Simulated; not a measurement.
## Mo₁₂C: geometry relaxation (part 1 of 2)

The run: geometry relaxation of Mo₁₂C (slab, 13 atoms in the cell). Method and program: DFT, LDA, plane waves, PAW, spin-polarised.

The structure derives from an entry of the Crystallography Open Database. Some settings of this run were made unusual or wrong on purpose. The input holds or restrains some coordinates. Forces given for the steps count only the free coordinates.

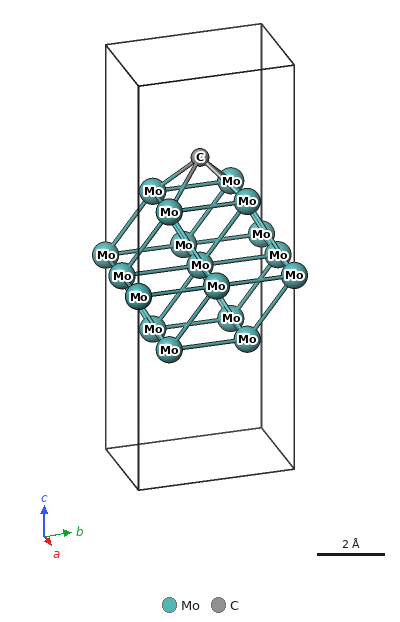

The starting structure (ball-and-stick view of the cell of the calculation, with the vacuum cut short, seen slightly off an axis). An atom can appear more than once, as a periodic image. Near neighbours in the periodic cell (some may lie outside the picture): Mo has 6 Mo at 2.63 to 2.69 Å; Mo has 8 Mo at 2.63 to 2.69 Å; Mo has 1 C at 1.96 to 2.51 Å and 6 Mo at 2.63 to 2.69 Å; C has 4 Mo at 1.96 to 2.51 Å.

Input:
```yaml
crystal:
  lattice:
    - [5.3887247571, 0.0, 0.0]
    - [-1.7962415857, 5.0805384236, 0.0]
    - [0.0, 0.0, 19.7413781192]
  atoms:
    - { symbol: Mo, position: [0.25, 0.25, 0.2026200996] }
    - { symbol: Mo, position: [0.25, 0.75, 0.2026200996] }
    - { symbol: Mo, position: [0.75, 0.25, 0.2026200996] }
    - { symbol: Mo, position: [0.75, 0.75, 0.2026200996] }
    - { symbol: Mo, position: [0.0, 0.0, 0.3100443415] }
    - { symbol: Mo, position: [0.0, 0.5, 0.3100443415] }
    - { symbol: Mo, position: [0.5, 0.0, 0.3100443415] }
    - { symbol: Mo, position: [0.5, 0.5, 0.3100443415] }
    - { symbol: Mo, position: [0.25, 0.25, 0.4174672138] }
    - { symbol: Mo, position: [0.25, 0.75, 0.4174672138] }
    - { symbol: Mo, position: [0.75, 0.25, 0.4174672138] }
    - { symbol: Mo, position: [0.75, 0.75, 0.4174672138] }
    - { symbol: C, position: [0.5, 0.5, 0.4782532436] }
basis:
  ecutwfc: 420
kpoints:
  mp_grid: { grid: [5, 5, 1] }
hamiltonian:
  xc: lda
scf:
  occupations: { method: gaussian, width: 0.1 }
  max_iter: 100
output:
  forces: true
  eigenvalues: true
relax:
  adjacent_minimum: "off"
  f_tol: 0.025
  max_steps: 16
  constraints:
    - { sites: [0, 1, 2, 3, 4, 5, 6, 7, 8, 9, 10, 11] }
    - { sites: [12], fix: xy }
efield:
  axis: 3
  dipole_correction: true
  ramp_width: 0.04
magnetization:
  spin_polarized: true
  initial_magnetization: 1
```

Machine: 4 threads of Arm Neoverse N1, 98 GiB of memory available, shared host.

Launched with:
```bash
dft run input.yaml --threads 4 --pin off --max-ram 12288MiB --backend cpu --events-out ev --progress --plain --runs-dir out
```

Log:
```
The last accepted step is kept in [file] (removed where the run ends without a failure and the disk answers)
Engine: dft, aarch64-unknown-linux-gnu
Pseudopotentials: kind: paw
Pseudopotential: Mo, paw, valence charge 14, recommended cutoff 420 eV (normal), Mo.paw
Pseudopotential: C, paw, valence charge 4, recommended cutoff 420 eV (normal), C.paw
Functional definition: SPW92
  exchange = slater_x
  correlation = pw_c
Crystal: 13 atoms, lattice volume = 540.472 Å³
Basis set: ecut = 420 eV, 10549 PW (Γ)
Bands: 104, of which v1, the nominal top of the filled ones, is band 86 counted from 1 (85 counted from 0)
Symmetry: 4 space group operations
k-points: 9 of 25
Non-local potential: Mo, projectors of the file, l = 0: 3, l = 1: 2, l = 2: 2, l = 3: 1
Non-local potential: C, projectors of the file, l = 0: 2, l = 1: 2, l = 2: 1
PAW form: soft (Blöchl's): semilocal exchange-correlation on the pseudo side does not see the compensation charge
PAW frozen core: Mo, regenerated for the run's functional, and the local potential with it (the file was generated under x = pbe(κ = 0.804, μ = 0.2195149727645171), c = pbe(β = 0.06672455060314922))
PAW frozen core: C, regenerated for the run's functional, and the local potential with it (the file was generated under x = pbe(κ = 0.804, μ = 0.2195149727645171), c = pbe(β = 0.06672455060314922))
PAW one-centre angular grid: Mo, 590 points (default); XC on 64 Gauss nodes
PAW one-centre angular grid: C, 110 points (default); XC on 64 Gauss nodes
Initial density: superposition of atomic densities (neutral atoms: chi_scale 0, normalization atom)
Starting moments: Σ|m| = 1 μB on 13 of 13 sites
Initial wavefunctions: pseudopotential atomic-orbital guess
Functional: x = slater, c = lda
SCF iter   1: F=—  HF=-58356.084288 eV  |F-HF|=—  |Δ(HF+E_count)|=         —  Δρ=3.22e-2 (↑3.22e-2 ↓3.20e-2)  dr2=3.88e1  dr2_m=2.68e-3  M=1.000 μB ∫|m|=1.000 μB  β_m=1.00  ethr=3.10e-3  p=0.000 e·Å  D=5.23e-8 V/Å  ΔV_dip=-0.00 eV  dr2_dipole=1.13e0  V_vac-E_F(+/−)=6.69/6.69 eV  ⟨swp⟩=9.4  Hψ=9533  notcnv=0
Mixer restart at iter 1: flushing history
efield: sawtooth ramp at fractional position 0.8204 (placed from the atoms, in the widest stretch of the axis that holds none; the zero of the levels goes with the place), width 0.0400; the density the first Hamiltonian is built on has a dipole p = 0.000 e·Å; the dipole correction subtracts the counter field D = 5.23e-8 V/Å, which shifts the + side's vacuum level by -0.00 eV against the − side's; the planar-averaged density in the ramp window peaks in size at 5.1e-6 e/Å³
preconditioner: auto → LDOS  [metal: Δε(μ)=0.017 eV  Ē_g=4.804 eV  σ=0.100 eV  W_gap=0.09  n_scr=94 (ndim 8)  ℏωp=13.9 eV  f_vac=0.561  D(μ)=14.45/eV (n_scr^D=88)]
spin=Collinear: LDOS preconditioning applied to the charge; magnetization (m = ρ↑ − ρ↓) channel mixes plain (no charge-response kernel on spin).
SCF iter   2: F=—  HF=-58348.129297 eV  |F-HF|=—  |Δ(HF+E_count)|=         —  Δρ=1.93e-2 (↑1.93e-2 ↓1.89e-2)  dr2=1.15e1  dr2_m=3.53e-3  M=0.569 μB ∫|m|=0.569 μB  β_m=0.30  ethr=3.10e-3  p=-0.012 e·Å  D=-4.17e-3 V/Å  ΔV_dip=0.08 eV  dr2_dipole=4.95e-1  V_vac-E_F(+/−)=6.35/6.27 eV  ⟨swp⟩=3.8  Hψ=4363  notcnv=0  defer=157
Mixer restart at iter 2: flushing history
density mixer auto → msr1: a metal under ldos (density of states about μ 1.70 of a free-electron gas's, 94 screened modes)
SCF iter   3: F=—  HF=-58346.446825 eV  |F-HF|=—  |Δ(HF+E_count)|=    1.68e0  Δρ=1.25e-2 (↑1.25e-2 ↓1.21e-2)  dr2=4.12e0  dr2_m=2.90e-3  M=0.479 μB ∫|m|=0.479 μB  β_m=0.49  ethr=3.10e-3  p=-0.021 e·Å  D=-7.11e-3 V/Å  ΔV_dip=0.14 eV  dr2_dipole=2.32e-1  V_vac-E_F(+/−)=6.16/6.02 eV  ⟨swp⟩=2.0  Hψ=2723  notcnv=0  defer=157
SCF iter   4: F=—  HF=-58345.688833 eV  |F-HF|=—  |Δ(HF+E_count)|=   7.58e-1  Δρ=3.64e-3 (↑3.64e-3 ↓3.56e-3)  dr2=2.47e-1  dr2_m=1.18e-3  M=0.288 μB ∫|m|=0.289 μB  β_m=0.64  ethr=2.40e-3  p=-0.058 e·Å  D=-1.95e-2 V/Å  ΔV_dip=0.39 eV  dr2_dipole=1.58e-3  V_vac-E_F(+/−)=5.89/5.51 eV  ⟨swp⟩=2.3  Hψ=3025  notcnv=0  defer=156
SCF iter   5: F=—  HF=-58345.676710 eV  |F-HF|=—  |Δ(HF+E_count)|=         —  Δρ=1.16e-3 (↑1.16e-3 ↓1.04e-3)  dr2=2.41e-2  dr2_m=1.13e-3  M=0.079 μB ∫|m|=0.089 μB  β_m=0.64  ethr=1.44e-4  p=-0.088 e·Å  D=-2.96e-2 V/Å  ΔV_dip=0.58 eV  dr2_dipole=3.69e-6  V_vac-E_F(+/−)=5.79/5.21 eV  ⟨swp⟩=2.9  Hψ=2980  notcnv=0  defer=156
SCF iter   6: F=—  HF=-58345.675263 eV  |F-HF|=—  |Δ(HF+E_count)|=   1.45e-3  Δρ=4.74e-4 (↑4.11e-4 ↓4.74e-4)  dr2=5.62e-3  dr2_m=2.73e-4  M=0.044 μB ∫|m|=0.051 μB  β_m=0.71  ethr=1.40e-5  p=-0.099 e·Å  D=-3.30e-2 V/Å  ΔV_dip=0.65 eV  dr2_dipole=2.71e-8  V_vac-E_F(+/−)=5.76/5.11 eV  ⟨swp⟩=3.1  Hψ=3397  notcnv=0  defer=156
SCF iter   7: F=—  HF=-58345.675809 eV  |F-HF|=—  |Δ(HF+E_count)|=   5.46e-4  Δρ=2.41e-4 (↑2.06e-4 ↓2.41e-4)  dr2=1.48e-3  dr2_m=6.41e-5  M=0.023 μB ∫|m|=0.028 μB  β_m=0.73  ethr=3.27e-6  p=-0.105 e·Å  D=-3.50e-2 V/Å  ΔV_dip=0.69 eV  dr2_dipole=3.08e-5  V_vac-E_F(+/−)=5.75/5.05 eV  ⟨swp⟩=2.7  Hψ=3013  notcnv=0  defer=156
SCF iter   8: F=—  HF=-58345.675729 eV  |F-HF|=—  |Δ(HF+E_count)|=   7.98e-5  Δρ=5.95e-5 (↑5.38e-5 ↓5.95e-5)  dr2=1.10e-4  dr2_m=3.25e-6  M=0.006 μB ∫|m|=0.008 μB  β_m=0.73  ethr=8.60e-7  p=-0.111 e·Å  D=-3.71e-2 V/Å  ΔV_dip=0.73 eV  dr2_dipole=8.26e-6  V_vac-E_F(+/−)=5.74/5.00 eV  ⟨swp⟩=3.0  Hψ=3493  notcnv=0  defer=156
SCF iter   9: F=—  HF=-58345.675740 eV  |F-HF|=—  |Δ(HF+E_count)|=   1.02e-5  Δρ=2.85e-5 (↑2.85e-5 ↓2.83e-5)  dr2=3.12e-5  dr2_m=5.73e-7  M=0.002 μB ∫|m|=0.003 μB  β_m=0.68  ethr=6.41e-8  p=-0.112 e·Å  D=-3.76e-2 V/Å  ΔV_dip=0.74 eV  dr2_dipole=1.40e-6  V_vac-E_F(+/−)=5.73/4.99 eV  ⟨swp⟩=2.8  Hψ=3525  notcnv=0  defer=156
SCF iter  10: F=—  HF=-58345.675745 eV  |F-HF|=—  |Δ(HF+E_count)|=   4.88e-6  Δρ=8.62e-6 (↑8.11e-6 ↓8.62e-6)  dr2=1.07e-6  dr2_m=7.45e-8  M=0.001 μB ∫|m|=0.001 μB  β_m=0.75  ethr=1.81e-8  p=-0.113 e·Å  D=-3.78e-2 V/Å  ΔV_dip=0.75 eV  dr2_dipole=8.03e-8  V_vac-E_F(+/−)=5.73/4.99 eV  ⟨swp⟩=2.7  Hψ=2918  notcnv=0  defer=156
iter 11 did not close the SCF: its close was put off for the exchange–correlation potential of the local minority spin (scf_convergence_deferred on its scf_iter line)
SCF iter  11: F=-58345.675746 eV  HF=-58345.675746 eV  |F-HF|=2.54e-8  |Δ(HF+E_count)|=   1.70e-6  Δρ=2.94e-6 (↑2.94e-6 ↓2.71e-6)  dr2=2.57e-7  dr2_m=5.78e-9  M=0.000 μB ∫|m|=0.000 μB  β_m=0.74  ethr=6.22e-10  p=-0.113 e·Å  D=-3.79e-2 V/Å  ΔV_dip=0.75 eV  dr2_dipole=2.00e-10  V_vac-E_F(+/−)=5.73/4.99 eV  ⟨swp⟩=12.4  Hψ=8807  notcnv=0
SCF iter  12: F=-58345.675746 eV  HF=-58345.675746 eV  |F-HF|=1.20e-8  |Δ(HF+E_count)|=   1.15e-7  Δρ=1.07e-6 (↑1.04e-6 ↓1.07e-6)  dr2=2.76e-8  dr2_m=1.08e-9  M=0.000 μB ∫|m|=0.000 μB  ethr=1.49e-10  p=-0.113 e·Å  D=-3.79e-2 V/Å  ΔV_dip=0.75 eV  dr2_dipole=7.69e-10  V_vac-E_F(+/−)=5.74/4.99 eV  ⟨swp⟩=1.0  Hψ=5017  notcnv=0
WARN: the starting moments were not kept: the SCF closed with an absolute magnetisation of 1.9e-4 μB, where they sum to 1 μB in size (13 sites). That is at most 0.1 of that sum. Measured as dr2_m measures the in/out step, that magnetisation stands 1.1e-9 eV from none, at or under the dr2_threshold of 1.6e-5 eV: it is no larger than a step whose dr2_m would equal this threshold. The system may hold no moment; this SCF shows only that its start led to no more than that. To try another start: raise the starting moments (crystal.atoms[].spin, magnetization.per_species, magnetization.initial_magnetization, or on a non-collinear deck that types none of these the spinor_matrix: blocks that start its atoms; where the total moment is fixed, keep their sum and leave initial_magnetization as it is; typed ones take the place of any that the run laid by itself, positive ones on a crystal's lanthanoids without a Hubbard term where scf.initial_density.shell_occupations: [] is typed) or, if the notice of its spin-set hold's release reads "site moments contracting" or "site moments show no strong build", lengthen the hold (scf.mixing.spin_hold: { on: { confirm: 4 } }). Each may lead to a state that holds a moment. A second SCF, from the converged charge density, with the starting moments and any scf.initial_density.shell_occupations laid on it anew, would have followed, and was not run: the deck does not ask for one (magnetization.retry_lost_moments is false, the default). To let it run, set magnetization.retry_lost_moments: true and run the deck again, where that key's refused combinations let it; where memory then withholds it, that run's warning says so.
SCF 1 converged in 12 iterations: F = -58345.675746 eV  dr2 = 2.76e-8
  greatest PAW one-centre occupation: 0.999 electrons in one spin orbital (limit 2), on the Mo atom at site 4 (counted from 0), in its partial waves of l = 0
relax step   1: F+E_penalty+E_count = -58345.67574637 eV  Δ(F+E_penalty+E_count) = +0.000e0 eV  max|allowed force component| = 7.666e-1 eV/Å  Δτ_max = 0.0000 Å  (12 SCF iters, dr2 threshold 1.56e-5 eV, accepted)
Initial density: handed on by an earlier stage of this run
Starting moments: Σ|m| = 1 μB on 13 of 13 sites; this step starts from the density that it was given
Initial wavefunctions: those handed on with the density
iter 1 solved again at ethr=5.56e-6 eV; its pass at ethr=3.10e-3 eV (dr2=9.56e-3 eV) is discarded
SCF iter   1: F=—  HF=-58345.687775 eV  |F-HF|=—  |Δ(HF+E_count)|=         —  Δρ=5.41e-4 (↑5.05e-4 ↓5.41e-4)  dr2=9.60e-3  dr2_m=3.83e-6  M=-0.000 μB ∫|m|=0.001 μB  β_m=0.30  ethr=5.56e-6  p=-0.113 e·Å  D=-3.79e-2 V/Å  ΔV_dip=0.75 eV  dr2_dipole=2.81e-3  V_vac-E_F(+/−)=5.72/4.97 eV  ⟨swp⟩=2.2  Hψ=5192  notcnv=0  defer=72
efield: sawtooth ramp at fractional position 0.8204 (handed on by an earlier solve), width 0.0400; the density the first Hamiltonian is built on has a dipole p = -0.113 e·Å; the dipole correction subtracts the counter field D = -3.79e-2 V/Å, which shifts the + side's vacuum level by +0.75 eV against the − side's; the planar-averaged density in the ramp window peaks in size at 5.8e-6 e/Å³
preconditioner: auto → LDOS  [metal: Δε(μ)=0.014 eV  Ē_g=4.195 eV  σ=0.100 eV  W_gap=0.08  n_scr=48 (ndim 8)  ℏωp=13.9 eV  f_vac=0.572  D(μ)=12.95/eV (n_scr^D=80)]
spin=Collinear: LDOS preconditioning applied to the charge; magnetization (m = ρ↑ − ρ↓) channel mixes plain (no charge-response kernel on spin).
SCF iter   2: F=—  HF=-58345.690936 eV  |F-HF|=—  |Δ(HF+E_count)|=   3.16e-3  Δρ=3.22e-4 (↑3.02e-4 ↓3.22e-4)  dr2=4.89e-3  dr2_m=2.17e-6  M=-0.000 μB ∫|m|=0.001 μB  β_m=0.37  ethr=5.56e-6  p=-0.111 e·Å  D=-3.72e-2 V/Å  ΔV_dip=0.73 eV  dr2_dipole=1.93e-3  V_vac-E_F(+/−)=5.71/4.97 eV  ⟨swp⟩=2.0  Hψ=2550  notcnv=0  defer=68
density mixer auto → msr1: a metal under ldos (density of states about μ 1.79 of a free-electron gas's, 94 screened modes)
SCF iter   3: F=—  HF=-58345.692371 eV  |F-HF|=—  |Δ(HF+E_count)|=   1.43e-3  Δρ=1.63e-4 (↑1.57e-4 ↓1.63e-4)  dr2=1.69e-3  dr2_m=7.06e-7  M=-0.000 μB ∫|m|=0.001 μB  β_m=0.53  ethr=2.84e-6  p=-0.109 e·Å  D=-3.65e-2 V/Å  ΔV_dip=0.72 eV  dr2_dipole=6.05e-4  V_vac-E_F(+/−)=5.70/4.98 eV  ⟨swp⟩=2.1  Hψ=2530  notcnv=0  defer=70
SCF iter   4: F=—  HF=-58345.692571 eV  |F-HF|=—  |Δ(HF+E_count)|=   2.00e-4  Δρ=3.84e-5 (↑3.76e-5 ↓3.84e-5)  dr2=8.90e-5  dr2_m=6.57e-8  M=-0.000 μB ∫|m|=0.000 μB  β_m=0.50  ethr=9.82e-7  p=-0.108 e·Å  D=-3.60e-2 V/Å  ΔV_dip=0.71 eV  dr2_dipole=2.04e-5  V_vac-E_F(+/−)=5.69/4.98 eV  ⟨swp⟩=2.0  Hψ=2556  notcnv=0  defer=70
SCF iter   5: F=-58345.692560 eV  HF=-58345.692573 eV  |F-HF|=1.35e-5  |Δ(HF+E_count)|=   1.79e-6  Δρ=1.79e-5 (↑1.67e-5 ↓1.79e-5)  dr2=1.64e-5  dr2_m=1.06e-8  M=-0.000 μB ∫|m|=0.000 μB  ethr=2.14e-8  p=-0.107 e·Å  D=-3.60e-2 V/Å  ΔV_dip=0.71 eV  dr2_dipole=6.56e-6  V_vac-E_F(+/−)=5.69/4.98 eV  ⟨swp⟩=10.4  Hψ=9076  notcnv=0
the starting moments were not kept: the SCF closed with an absolute magnetisation of 1.7e-4 μB, where they sum to 1 μB in size (13 sites). That is at most 0.1 of that sum. Measured as dr2_m measures the in/out step, that magnetisation stands 3.2e-9 eV from none, at or under the dr2_threshold of 3.7e-5 eV: it is no larger than a step whose dr2_m would equal this threshold.
SCF 2 converged in 5 iterations: F = -58345.692560 eV  dr2 = 1.64e-5
  greatest PAW one-centre occupation: 0.999 electrons in one spin orbital (limit 2), on the Mo atom at site 11 (counted from 0), in its partial waves of l = 0
relax step   2: F+E_penalty+E_count = -58345.69255964 eV  Δ(F+E_penalty+E_count) = -1.681e-2 eV  max|allowed force component| = 1.540e-1 eV/Å  Δτ_max = 0.0363 Å  (5 SCF iters, dr2 threshold 3.67e-5 eV, accepted)
SCF iter   1: F=—  HF=-58345.692688 eV  |F-HF|=—  |Δ(HF+E_count)|=         —  Δρ=1.38e-4 (↑1.28e-4 ↓1.38e-4)  dr2=6.86e-4  dr2_m=3.11e-7  M=-0.000 μB ∫|m|=0.000 μB  β_m=0.77  ethr=3.34e-6  p=-0.107 e·Å  D=-3.60e-2 V/Å  ΔV_dip=0.71 eV  dr2_dipole=2.28e-4  V_vac-E_F(+/−)=5.69/4.98 eV  ⟨swp⟩=2.1  Hψ=2990  notcnv=0  defer=2
efield: sawtooth ramp at fractional position 0.8204 (handed on by an earlier solve), width 0.0400; the density the first Hamiltonian is built on has a dipole p = -0.107 e·Å; the dipole correction subtracts the counter field D = -3.60e-2 V/Å, which shifts the + side's vacuum level by +0.71 eV against the − side's; the planar-averaged density in the ramp window peaks in size at 6.0e-6 e/Å³
preconditioner: auto → LDOS  [metal: Δε(μ)=0.016 eV  Ē_g=4.194 eV  σ=0.100 eV  W_gap=0.09  n_scr=48 (ndim 8)  ℏωp=13.9 eV  f_vac=0.572  D(μ)=12.92/eV (n_scr^D=80)]
spin=Collinear: LDOS preconditioning applied to the charge; magnetization (m = ρ↑ − ρ↓) channel mixes plain (no charge-response kernel on spin).
SCF iter   2: F=—  HF=-58345.693173 eV  |F-HF|=—  |Δ(HF+E_count)|=   4.86e-4  Δρ=8.28e-5 (↑7.88e-5 ↓8.28e-5)  dr2=3.51e-4  dr2_m=5.04e-8  M=-0.000 μB ∫|m|=0.000 μB  β_m=0.38  ethr=3.99e-7  p=-0.107 e·Å  D=-3.57e-2 V/Å  ΔV_dip=0.71 eV  dr2_dipole=1.42e-4  V_vac-E_F(+/−)=5.68/4.98 eV  ⟨swp⟩=3.0  Hψ=2882  notcnv=0  defer=2
density mixer auto → msr1: a metal under ldos (density of states about μ 1.79 of a free-electron gas's, 94 screened modes)
SCF iter   3: F=—  HF=-58345.693249 eV  |F-HF|=—  |Δ(HF+E_count)|=   7.61e-5  Δρ=3.94e-5 (↑3.83e-5 ↓3.94e-5)  dr2=1.05e-4  dr2_m=4.72e-9  M=-0.000 μB ∫|m|=0.000 μB  β_m=0.52  ethr=2.04e-7  p=-0.106 e·Å  D=-3.55e-2 V/Å  ΔV_dip=0.70 eV  dr2_dipole=3.98e-5  V_vac-E_F(+/−)=5.68/4.98 eV  ⟨swp⟩=2.0  Hψ=2328  notcnv=0  defer=2
SCF iter   4: F=—  HF=-58345.693261 eV  |F-HF|=—  |Δ(HF+E_count)|=   1.19e-5  Δρ=9.57e-6 (↑8.89e-6 ↓9.57e-6)  dr2=3.83e-6  dr2_m=2.74e-9  M=-0.000 μB ∫|m|=0.000 μB  β_m=0.52  ethr=6.13e-8  p=-0.106 e·Å  D=-3.54e-2 V/Å  ΔV_dip=0.70 eV  dr2_dipole=5.88e-7  V_vac-E_F(+/−)=5.68/4.98 eV  ⟨swp⟩=2.0  Hψ=2576  notcnv=0  defer=2
SCF iter   5: F=-58345.693262 eV  HF=-58345.693263 eV  |F-HF|=1.08e-7  |Δ(HF+E_count)|=   1.35e-6  Δρ=4.14e-6 (↑4.08e-6 ↓4.14e-6)  dr2=6.79e-7  dr2_m=2.45e-10  M=-0.000 μB ∫|m|=0.000 μB  ethr=8.61e-10  p=-0.106 e·Å  D=-3.53e-2 V/Å  ΔV_dip=0.70 eV  dr2_dipole=2.34e-7  V_vac-E_F(+/−)=5.68/4.98 eV  ⟨swp⟩=8.8  Hψ=9017  notcnv=0
the starting moments were not kept: the SCF closed with an absolute magnetisation of 1.7e-5 μB, where they sum to 1 μB in size (13 sites). That is at most 0.1 of that sum. Measured as dr2_m measures the in/out step, that magnetisation stands 1.7e-11 eV from none, at or under the dr2_threshold of 1.5e-6 eV: it is no larger than a step whose dr2_m would equal this threshold.
SCF 3 converged in 5 iterations: F = -58345.693262 eV  dr2 = 6.79e-7
relax step   3: F+E_penalty+E_count = -58345.69326241 eV  Δ(F+E_penalty+E_count) = -7.028e-4 eV  max|allowed force component| = 5.721e-4 eV/Å  Δτ_max = 0.0089 Å  (5 SCF iters, dr2 threshold 1.48e-6 eV, accepted)
iter 1 solved again at ethr=2.39e-10 eV; its pass at ethr=3.10e-3 eV (dr2=4.12e-7 eV) is discarded
SCF iter   1: F=—  HF=-58345.693262 eV  |F-HF|=—  |Δ(HF+E_count)|=         —  Δρ=3.65e-6 (↑3.61e-6 ↓3.65e-6)  dr2=4.12e-7  dr2_m=2.52e-10  M=-0.000 μB ∫|m|=0.000 μB  β_m=0.37  ethr=2.39e-10  p=-0.106 e·Å  D=-3.53e-2 V/Å  ΔV_dip=0.70 eV  dr2_dipole=1.25e-7  V_vac-E_F(+/−)=5.68/4.98 eV  ⟨swp⟩=1.2  Hψ=4468  notcnv=0
efield: sawtooth ramp at fractional position 0.8204 (handed on by an earlier solve), width 0.0400; the density the first Hamiltonian is built on has a dipole p = -0.106 e·Å; the dipole correction subtracts the counter field D = -3.53e-2 V/Å, which shifts the + side's vacuum level by +0.70 eV against the − side's; the planar-averaged density in the ramp window peaks in size at 5.8e-6 e/Å³
preconditioner: auto → LDOS  [metal: Δε(μ)=0.017 eV  Ē_g=4.194 eV  σ=0.100 eV  W_gap=0.10  n_scr=48 (ndim 8)  ℏωp=13.9 eV  f_vac=0.572  D(μ)=12.90/eV (n_scr^D=80)]
spin=Collinear: LDOS preconditioning applied to the charge; magnetization (m = ρ↑ − ρ↓) channel mixes plain (no charge-response kernel on spin).
SCF iter   2: F=—  HF=-58345.693263 eV  |F-HF|=—  |Δ(HF+E_count)|=   3.54e-7  Δρ=2.46e-6 (↑2.45e-6 ↓2.46e-6)  dr2=1.60e-7  dr2_m=1.26e-10  M=-0.000 μB ∫|m|=0.000 μB  β_m=0.52  ethr=2.39e-10  p=-0.106 e·Å  D=-3.53e-2 V/Å  ΔV_dip=0.70 eV  dr2_dipole=5.03e-8  V_vac-E_F(+/−)=5.68/4.98 eV  ⟨swp⟩=2.0  Hψ=2528  notcnv=0
density mixer auto → msr1: a metal under ldos (density of states about μ 1.79 of a free-electron gas's, 94 screened modes)
SCF iter   3: F=-58345.693263 eV  HF=-58345.693263 eV  |F-HF|=1.82e-8  |Δ(HF+E_count)|=   3.87e-7  Δρ=6.98e-7 (↑6.96e-7 ↓6.98e-7)  dr2=1.50e-8  dr2_m=6.15e-12  M=-0.000 μB ∫|m|=0.000 μB  ethr=5.81e-11  p=-0.105 e·Å  D=-3.53e-2 V/Å  ΔV_dip=0.70 eV  dr2_dipole=2.24e-9  V_vac-E_F(+/−)=5.68/4.98 eV  ⟨swp⟩=3.6  Hψ=6494  notcnv=0
the starting moments were not kept: the SCF closed with an absolute magnetisation of 3.8e-6 μB, where they sum to 1 μB in size (13 sites). That is at most 0.1 of that sum. Measured as dr2_m measures the in/out step, that magnetisation stands 6.0e-13 eV from none, at or under the dr2_threshold of 1.0e-7 eV: it is no larger than a step whose dr2_m would equal this threshold.
SCF 4 converged in 3 iterations: F = -58345.693263 eV  dr2 = 1.50e-8
relax step   4: F+E_penalty+E_count = -58345.69326309 eV  Δ(F+E_penalty+E_count) = -6.770e-7 eV  max|allowed force component| = 5.626e-4 eV/Å  Δτ_max = 0.0000 Å  (3 SCF iters, accepted)
```

Time and hardware: the run behind this (13 atoms in its input) took 3.5 min of wall time on 4 threads of Arm Neoverse N1. The machine was shared with other jobs. The program was a development build.
